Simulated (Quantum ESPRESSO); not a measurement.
# Moments of CrTe4Au from a parallel start

Wanted: the size of the moments of CrTe4Au in the parallel state.

Calculated with Quantum ESPRESSO 7.5; PBE with U = 3.5 eV on Cr d (ortho-atomic projectors); plane waves with GBRV 1.5 PBE potentials, no spin-orbit coupling.

### 1. The starting structure

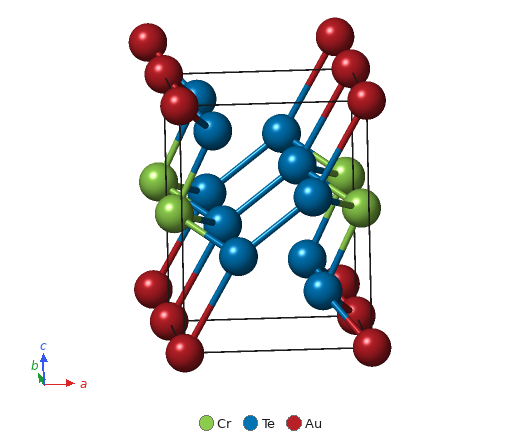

The cell as given, slightly off an axis (chromium green, tellurium blue, gold red). 1×2×1 cells are drawn. Some periodic images of atoms are drawn too.

The cell comes from Materials Project 2023-11-01, a database of computed structures, and need not be the stable phase.

### 2. Run 1, typed as ferro +

The signs are those of the starting moments on the seeded atoms, the atoms that are given a moment.

Contents of pw.in:

```
&CONTROL
  calculation = 'scf'
  prefix = 'pwscf'
  outdir = './tmp'
  pseudo_dir = './pseudo'
  disk_io = 'nowf'
/
&SYSTEM
  ibrav = 0
  nat = 6
  ntyp = 3
  ecutwfc = 40
  ecutrho = 280
  nbnd = 36
  occupations = 'smearing'
  smearing = 'fd'
  degauss = 0.00734986
  nspin = 2
  starting_magnetization(1) = 0.2143
  starting_magnetization(2) = 0
  starting_magnetization(3) = 0
/
&ELECTRONS
  conv_thr = 1.2d-08
  electron_maxstep = 150
  mixing_beta = 0.3
/
ATOMIC_SPECIES
Cr     51.9961 cr_pbe_v1.5.uspp.F.UPF
Te    127.6000 te_pbe_v1.uspp.F.UPF
Au    196.9666 au_pbe_v1.uspp.F.UPF
CELL_PARAMETERS angstrom
   5.6078991734    0.0000000000    0.0000000000
   0.0000000000    4.0416428100    0.0000000000
  -0.1448778543    0.0000000000    7.5716833563
ATOMIC_POSITIONS crystal
Cr      0.0000000000    0.5000000000    0.5000000000
Te      0.7851446900    0.5000000000    0.1699953700
Te      0.7026852700    0.0000000000    0.6160597400
Te      0.2148553100    0.5000000000    0.8300046300
Te      0.2973147300    0.0000000000    0.3839402600
Au      0.0000000000    0.0000000000    0.0000000000
K_POINTS automatic
6 6 6 0 0 0
HUBBARD {ortho-atomic}
U Cr-3d 3.5000
```

Command:

```bash
OMP_NUM_THREADS=1 mpirun -n 4 pw.x -nk 4 -in pw.in > pw.out
```

What it wrote:

```text
Program PWSCF v.7.5 starts

     Message from routine setup:
     using ibrav=0 with symmetry is DISCOURAGED, use correct ibrav instead

     K-points division:     npool     =       4
     Subspace diagonalization in iterative solution of the eigenvalue problem:

     G-vector sticks info
     --------------------
     sticks:   dense  smooth     PW     G-vecs:    dense   smooth      PW
     Sum        1809    1033    311                91599    39627    6399

     Using Slab Decomposition

     bravais-lattice index     =            0
     lattice parameter (alat)  =      10.5974  a.u.
     unit-cell volume          =    1158.1030 (a.u.)^3
     number of atoms/cell      =            6
     number of atomic types    =            3
     number of electrons       =        49.00
     number of Kohn-Sham states=           36
     kinetic-energy cutoff     =      40.0000  Ry
     charge density cutoff     =     280.0000  Ry
     scf convergence threshold =      1.2E-08
     mixing beta               =       0.3000
     number of iterations used =            8  plain     mixing
     Exchange-correlation= SLA  PW   PBE  PBE
                           (   1   4   3   4   0   0   0)
     Hubbard projectors: ortho-atomic
     Hubbard parameters of DFT+U (Dudarev formulation) in eV:
     U(Cr-3d) =  3.5000

     Internal variables: lda_plus_u =T, lda_plus_u_kind = 0

     Internal variables: orbital_resolved =F, hub_pot_fix =F, apply_U = F

     celldm(1)=  10.597394  celldm(2)=   0.000000  celldm(3)=   0.000000
     celldm(4)=   0.000000  celldm(5)=   0.000000  celldm(6)=   0.000000

     crystal axes: (cart. coord. in units of alat)
               a(1) = (   1.000000   0.000000   0.000000 )
               a(2) = (   0.000000   0.720705   0.000000 )
               a(3) = (  -0.025835   0.000000   1.350182 )

     reciprocal axes: (cart. coord. in units 2 pi/alat)
               b(1) = (  1.000000 -0.000000  0.019134 )
               b(2) = (  0.000000  1.387530 -0.000000 )
               b(3) = (  0.000000  0.000000  0.740641 )

     PseudoPot. # 1 for Cr read from file:
     cr_pbe_v1.5.uspp.F.UPF
     Pseudo is Ultrasoft + core correction, Zval = 14.0
     Generated by new atomic code, or converted to UPF format
     Using radial grid of  857 points,  6 beta functions with:
                l(1) =   0
                l(2) =   0
                l(3) =   1
                l(4) =   1
                l(5) =   2
                l(6) =   2
     Q(r) pseudized with  8 coefficients,  rinner =    0.950   0.950   0.950
                                                       0.950   0.950

     PseudoPot. # 2 for Te read from file:
     te_pbe_v1.uspp.F.UPF
     Pseudo is Ultrasoft + core correction, Zval =  6.0
     Generated by new atomic code, or converted to UPF format
     Using radial grid of  891 points,  5 beta functions with:
                l(1) =   0
                l(2) =   0
                l(3) =   1
                l(4) =   1
                l(5) =   2
     Q(r) pseudized with  6 coefficients,  rinner =    1.800   1.800   1.800
                                                       1.800   1.800

     PseudoPot. # 3 for Au read from file:
     au_pbe_v1.uspp.F.UPF
     Pseudo is Ultrasoft + core correction, Zval = 11.0
     Generated by new atomic code, or converted to UPF format
     Using radial grid of  985 points,  7 beta functions with:
                l(1) =   0
                l(2) =   0
                l(3) =   1
                l(4) =   1
                l(5) =   2
                l(6) =   2
                l(7) =   3
     Q(r) pseudized with  6 coefficients,  rinner =    1.900   1.900   1.900
                                                       1.900   1.900   1.900
                                                       1.900

     atomic species   valence    mass     pseudopotential
     Cr               14.00    51.99610     Cr( 1.00)
     Te                6.00   127.60000     Te( 1.00)
     Au               11.00   196.96660     Au( 1.00)

     Starting magnetic structure
     atomic species   magnetization
     Cr              0.214
     Te              0.000
     Au              0.000

      4 Sym. Ops., with inversion, found

   Cartesian axes

     site n.     atom                  positions (alat units)
         1        Cr     tau(   1) = (  -0.0129173   0.3603527   0.6750909  )
         2        Te     tau(   2) = (   0.7807529   0.3603527   0.2295247  )
         3        Te     tau(   3) = (   0.6867696   0.0000000   0.8317926  )
         4        Te     tau(   4) = (   0.1934125   0.3603527   1.1206571  )
         5        Te     tau(   5) = (   0.2873958   0.0000000   0.5183891  )
         6        Au     tau(   6) = (   0.0000000   0.0000000   0.0000000  )

     number of k points=    80  Fermi-Dirac smearing, width (Ry)=  0.0073
                       cart. coord. in units 2pi/alat
        k(    1) = (   0.0000000   0.0000000   0.0000000), wk =   0.0046296
        k(    2) = (   0.0000000   0.0000000   0.1234402), wk =   0.0092593
        k(    3) = (   0.0000000   0.0000000   0.2468803), wk =   0.0092593
        k(    4) = (   0.0000000   0.0000000  -0.3703205), wk =   0.0046296
        k(    5) = (   0.0000000   0.2312549   0.0000000), wk =   0.0092593
        [... 75 further k-points ...]

     Dense  grid:    91599 G-vectors     FFT dimensions: (  60,  45,  80)

     Smooth grid:    39627 G-vectors     FFT dimensions: (  45,  32,  60)

     Generating pointlists ...
     new r_m :   0.2025 (alat units)  2.1465 (a.u.) for type    1
     new r_m :   0.1981 (alat units)  2.0992 (a.u.) for type    2
     new r_m :   0.1981 (alat units)  2.0992 (a.u.) for type    3

     Initial potential from superposition of free atoms

     starting charge      47.9990, renormalised to      49.0000

     negative rho (up, down):  9.983E-04 6.415E-04

     STARTING HUBBARD OCCUPATIONS:

     =================== HUBBARD OCCUPATIONS ===================
     ------------------------ ATOM    1 ------------------------
     Tr[ns(  1)] (up, down, total) =   3.40000  0.00000  3.40000
     Atomic magnetic moment for atom   1 =   3.40000
     [... lines left out ...]
     Number of occupied Hubbard levels =    3.4000

     Atomic wfc used for Hubbard projectors are orthogonalized

     Starting wfcs are   35 randomized atomic wfcs +    1 random wfcs

     Self-consistent Calculation

     iteration #  1     ecut=    40.00 Ry     beta= 0.30
     Davidson diagonalization with overlap
     ethr =  1.00E-02,  avg # of iterations =  5.2

     =================== HUBBARD OCCUPATIONS ===================
     ------------------------ ATOM    1 ------------------------
     Tr[ns(  1)] (up, down, total) =   4.89332  3.24846  8.14178
     Atomic magnetic moment for atom   1 =   1.64487
     [... lines left out ...]
     Number of occupied Hubbard levels =    8.1418

     negative rho (up, down):  0.000E+00 2.912E-04

     total energy              =    -385.64943728 Ry
     estimated scf accuracy    <      24.48418384 Ry

     total magnetization       =     1.83 Bohr mag/cell
     absolute magnetization    =     2.27 Bohr mag/cell

     iteration #  2     ecut=    40.00 Ry     beta= 0.30
     Davidson diagonalization with overlap
     ethr =  1.00E-02,  avg # of iterations =  3.2

     negative rho (up, down):  0.000E+00 6.797E-04

     total energy              =    -394.80165802 Ry
     estimated scf accuracy    <      45.82884519 Ry

     total magnetization       =     0.12 Bohr mag/cell
     absolute magnetization    =     0.17 Bohr mag/cell

     iteration #  3     ecut=    40.00 Ry     beta= 0.30
     Davidson diagonalization with overlap
     ethr =  1.00E-02,  avg # of iterations =  3.1

     negative rho (up, down):  1.477E-04 8.315E-04

     total energy              =    -396.23727732 Ry
     estimated scf accuracy    <      11.93741800 Ry

     total magnetization       =     0.30 Bohr mag/cell
     absolute magnetization    =     0.66 Bohr mag/cell

     [... further iterations left out ...]

     iteration # 15     ecut=    40.00 Ry     beta= 0.30
     Davidson diagonalization with overlap
     ethr =  1.11E-08,  avg # of iterations =  3.4

     negative rho (up, down):  0.000E+00 3.865E-03

     total energy              =    -396.40278250 Ry
     estimated scf accuracy    <       0.00000109 Ry

     total magnetization       =     3.09 Bohr mag/cell
     absolute magnetization    =     4.63 Bohr mag/cell

     iteration # 16     ecut=    40.00 Ry     beta= 0.30
     Davidson diagonalization with overlap
     ethr =  2.22E-09,  avg # of iterations =  2.9

     negative rho (up, down):  0.000E+00 3.867E-03

     total energy              =    -396.40278376 Ry
     estimated scf accuracy    <       0.00000017 Ry

     total magnetization       =     3.09 Bohr mag/cell
     absolute magnetization    =     4.64 Bohr mag/cell

     iteration # 17     ecut=    40.00 Ry     beta= 0.30
     Davidson diagonalization with overlap
     ethr =  3.48E-10,  avg # of iterations =  2.8

     negative rho (up, down):  0.000E+00 3.870E-03

     total energy              =    -396.40278383 Ry
     estimated scf accuracy    <       0.00000003 Ry

     total magnetization       =     3.09 Bohr mag/cell
     absolute magnetization    =     4.64 Bohr mag/cell

     iteration # 18     ecut=    40.00 Ry     beta= 0.30
     Davidson diagonalization with overlap
     ethr =  7.04E-11,  avg # of iterations =  2.5

     negative rho (up, down):  0.000E+00 3.870E-03

     Magnetic moment per site  (integrated on atomic sphere of radius R)
     atom   1 (R=0.203)  charge= 12.5200  magn=  3.5101
     atom   2 (R=0.198)  charge=  3.0928  magn= -0.0711
     atom   3 (R=0.198)  charge=  3.0964  magn= -0.1397
     atom   4 (R=0.198)  charge=  3.0928  magn= -0.0711
     atom   5 (R=0.198)  charge=  3.0964  magn= -0.1397
     atom   6 (R=0.198)  charge=  8.8619  magn=  0.0025

     End of self-consistent calculation

     =================== HUBBARD OCCUPATIONS ===================
     ------------------------ ATOM    1 ------------------------
     Tr[ns(  1)] (up, down, total) =   4.16556  0.36151  4.52707
     Atomic magnetic moment for atom   1 =   3.80405
     [... lines left out ...]
     Number of occupied Hubbard levels =    4.5271

     Number of k-points >= 100: set verbosity='high' to print the bands.

     the Fermi energy is     7.3749 ev

!    total energy              =    -396.40278386 Ry
     estimated scf accuracy    <          6.2E-09 Ry
     smearing contrib. (-TS)   =      -0.00303855 Ry
     internal energy E=F+TS    =    -396.39974531 Ry

     The total energy is F=E-TS. E is the sum of the following terms:
     one-electron contribution =    -164.79353402 Ry
     hartree contribution      =     107.23528334 Ry
     xc contribution           =    -142.59649897 Ry
     ewald contribution        =    -196.35841819 Ry
     Hubbard energy            =       0.11342253 Ry

     total magnetization       =     3.09 Bohr mag/cell
     absolute magnetization    =     4.64 Bohr mag/cell

     convergence has been achieved in  18 iterations

=------------------------------------------------------------------------------=
   JOB DONE.
=------------------------------------------------------------------------------=
```

The job ended after 3.8 min (4 MPI ranks of Arm Neoverse V1, shared host; peak memory 1.6 GiB).

Spin moment in the atom's sphere by atom:

```
atom  spin moment in the atom's sphere (μB)
 Cr1                                   3.51
 Te2                                  -0.07
 Te3                                  -0.14
 Te4                                  -0.07
 Te5                                  -0.14
 Au6                                   0.00
```

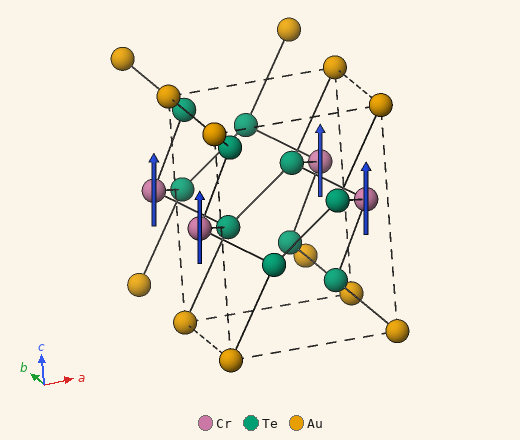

Spin moment in the atom's sphere as arrows, the longest 3.51 μB. Up and down stand for the sign. Arrows give size and sign along the axis of quantisation, drawn up and down the page. 1×2×1 cells are drawn. Some periodic images of atoms are drawn too.

Numbers from this step:

* smearing term TS: 0.04134 eV
* magnetization: 3.093 μB
* absolute magnetization: 4.641 μB
* final state: ferromagnetic

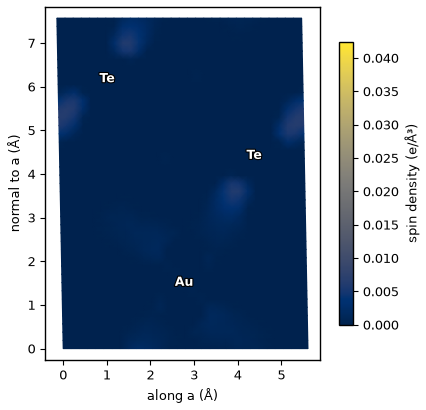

Spin density in the ac plane at fractional y = 0.000, with atoms of Te and Au within 0.2 Å of it. The map starts off the cell's origin, so that atoms lie inside it.

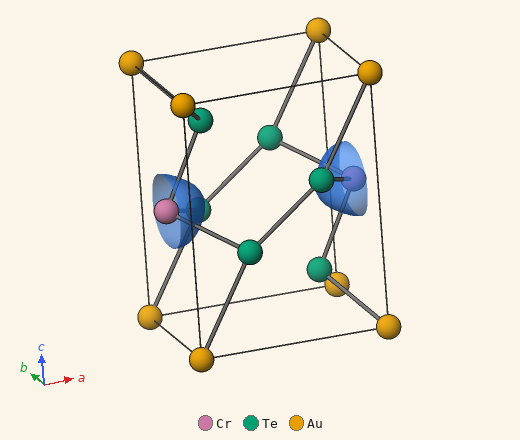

Surface of spin density = 0.12 e/Å³, which holds about 70 % of the integral of its size.

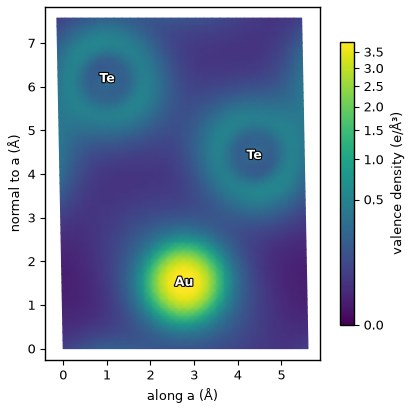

Valence density in the ac plane at fractional y = 0.000, with atoms of Te and Au within 0.2 Å of it. It is the smooth field of the valence electrons, not physical close to the nuclei. The map starts off the cell's origin, so that atoms lie inside it. The colour scale is stretched toward low values.

### 3. Run 2 (no spin polarisation)

pw.in, as its differences from that of step 2:

```diff
@@ -13,3 +13,3 @@
   ecutrho = 280
-  nbnd = 36
+  nbnd = 34
   occupations = 'smearing'
@@ -17,6 +17,2 @@
   degauss = 0.00734986
-  nspin = 2
-  starting_magnetization(1) = 0.2143
-  starting_magnetization(2) = 0
-  starting_magnetization(3) = 0
 /
```

What it wrote:

```text
[banner, memory and clock lines left out]
Program PWSCF v.7.5 starts

     Message from routine setup:
     using ibrav=0 with symmetry is DISCOURAGED, use correct ibrav instead

     bravais-lattice index     =            0
     lattice parameter (alat)  =      10.5974  a.u.
     unit-cell volume          =    1158.1030 (a.u.)^3
     number of atoms/cell      =            6
     number of atomic types    =            3
     number of electrons       =        49.00
     number of Kohn-Sham states=           34
     kinetic-energy cutoff     =      40.0000  Ry
     charge density cutoff     =     280.0000  Ry
     scf convergence threshold =      1.2E-08
     mixing beta               =       0.3000
     number of iterations used =            8  plain     mixing
     Exchange-correlation= SLA  PW   PBE  PBE
                           (   1   4   3   4   0   0   0)
     Hubbard projectors: ortho-atomic
     Hubbard parameters of DFT+U (Dudarev formulation) in eV:
     U(Cr-3d) =  3.5000

     Internal variables: lda_plus_u =T, lda_plus_u_kind = 0

     Internal variables: orbital_resolved =F, hub_pot_fix =F, apply_U = F

     celldm(1)=  10.597394  celldm(2)=   0.000000  celldm(3)=   0.000000
     celldm(4)=   0.000000  celldm(5)=   0.000000  celldm(6)=   0.000000

     crystal axes: (cart. coord. in units of alat)
               a(1) = (   1.000000   0.000000   0.000000 )
               a(2) = (   0.000000   0.720705   0.000000 )
               a(3) = (  -0.025835   0.000000   1.350182 )

     reciprocal axes: (cart. coord. in units 2 pi/alat)
               b(1) = (  1.000000 -0.000000  0.019134 )
               b(2) = (  0.000000  1.387530 -0.000000 )
               b(3) = (  0.000000  0.000000  0.740641 )

     PseudoPot. # 1 for Cr read from file:
     cr_pbe_v1.5.uspp.F.UPF
     Pseudo is Ultrasoft + core correction, Zval = 14.0

     PseudoPot. # 2 for Te read from file:
     te_pbe_v1.uspp.F.UPF
     Pseudo is Ultrasoft + core correction, Zval =  6.0

     PseudoPot. # 3 for Au read from file:
     au_pbe_v1.uspp.F.UPF
     Pseudo is Ultrasoft + core correction, Zval = 11.0

     atomic species   valence    mass     pseudopotential
     Cr               14.00    51.99610     Cr( 1.00)
     Te                6.00   127.60000     Te( 1.00)
     Au               11.00   196.96660     Au( 1.00)

      4 Sym. Ops., with inversion, found

   Cartesian axes

     site n.     atom                  positions (alat units)
         1        Cr     tau(   1) = (  -0.0129173   0.3603527   0.6750909  )
         2        Te     tau(   2) = (   0.7807529   0.3603527   0.2295247  )
         3        Te     tau(   3) = (   0.6867696   0.0000000   0.8317926  )
         4        Te     tau(   4) = (   0.1934125   0.3603527   1.1206571  )
         5        Te     tau(   5) = (   0.2873958   0.0000000   0.5183891  )
         6        Au     tau(   6) = (   0.0000000   0.0000000   0.0000000  )

     number of k points=    80  Fermi-Dirac smearing, width (Ry)=  0.0073
                       cart. coord. in units 2pi/alat
        k(    1) = (   0.0000000   0.0000000   0.0000000), wk =   0.0092593
        k(    2) = (   0.0000000   0.0000000   0.1234402), wk =   0.0185185
        k(    3) = (   0.0000000   0.0000000   0.2468803), wk =   0.0185185
        k(    4) = (   0.0000000   0.0000000  -0.3703205), wk =   0.0092593
        k(    5) = (   0.0000000   0.2312549   0.0000000), wk =   0.0185185
        [... 75 further k-points ...]

     Dense  grid:    91599 G-vectors     FFT dimensions: (  60,  45,  80)

     Smooth grid:    39627 G-vectors     FFT dimensions: (  45,  32,  60)

     Initial potential from superposition of free atoms

     starting charge      47.9990, renormalised to      49.0000

     negative rho (up, down):  1.640E-03 0.000E+00

     STARTING HUBBARD OCCUPATIONS:

     =================== HUBBARD OCCUPATIONS ===================
     ------------------------ ATOM    1 ------------------------
     Tr[ns(  1)] =   3.40000
     [... lines left out ...]
     Number of occupied Hubbard levels =    3.4000

     Atomic wfc used for Hubbard projectors are orthogonalized

     Starting wfcs are   35 randomized atomic wfcs

     Self-consistent Calculation

     iteration #  1     ecut=    40.00 Ry     beta= 0.30
     Davidson diagonalization with overlap
     ethr =  1.00E-02,  avg # of iterations =  5.7

     =================== HUBBARD OCCUPATIONS ===================
     ------------------------ ATOM    1 ------------------------
     Tr[ns(  1)] =   9.26000
     [... lines left out ...]
     Number of occupied Hubbard levels =    9.2600

     total energy              =    -381.19355316 Ry
     estimated scf accuracy    <      33.91148273 Ry

     iteration #  2     ecut=    40.00 Ry     beta= 0.30
     Davidson diagonalization with overlap
     ethr =  1.00E-02,  avg # of iterations =  4.5

     negative rho (up, down):  1.683E-04 0.000E+00

     total energy              =    -394.79621711 Ry
     estimated scf accuracy    <      61.09400931 Ry

     [... further iterations left out ...]

     iteration # 40     ecut=    40.00 Ry     beta= 0.30
     Davidson diagonalization with overlap
     ethr =  3.38E-10,  avg # of iterations =  2.8

     negative rho (up, down):  1.344E-03 0.000E+00

     total energy              =    -396.19660485 Ry
     estimated scf accuracy    <       0.00000004 Ry

     iteration # 41     ecut=    40.00 Ry     beta= 0.30
     Davidson diagonalization with overlap
     ethr =  7.67E-11,  avg # of iterations =  2.1

     negative rho (up, down):  1.344E-03 0.000E+00

     End of self-consistent calculation

     =================== HUBBARD OCCUPATIONS ===================
     ------------------------ ATOM    1 ------------------------
     Tr[ns(  1)] =   4.62603
     [... lines left out ...]
     Number of occupied Hubbard levels =    4.6260
     [... lines left out ...]
     the Fermi energy is     6.9754 ev

!    total energy              =    -396.19660500 Ry
     estimated scf accuracy    <          9.5E-09 Ry
     smearing contrib. (-TS)   =      -0.00873166 Ry
     internal energy E=F+TS    =    -396.18787334 Ry

     The total energy is F=E-TS. E is the sum of the following terms:
     one-electron contribution =    -164.56859354 Ry
     hartree contribution      =     106.84891004 Ry
     xc contribution           =    -142.29477687 Ry
     ewald contribution        =    -196.35841819 Ry
     Hubbard energy            =       0.18500522 Ry

     convergence has been achieved in  41 iterations
```

Run time: 3.8 min. Hardware: 4 MPI ranks; peak memory 1.2 GiB; 15 min of CPU time.

This step gave:

```
smearing term TS : 0.1188 eV
final state      : non-magnetic (no spin polarisation)
```

(Continued in part 2 of 2.)

[Logs and program files are shortened in this print: banners, set-up blocks, solver, clock and traceback lines can be left out without a mark of their own.]

[Logs are printed without paths, hosts, clocks, repeated set-up lines and the standing remarks that a program may print on its own settings, such as how far it seeks lower states.]

[Hosts, paths, dates, database ids (printed as entryN), source tags and the programs' standing remarks are cut or masked in the printed files.]

[Where a cell is said to come from a database of computed structures, the database is the Materials Project.]
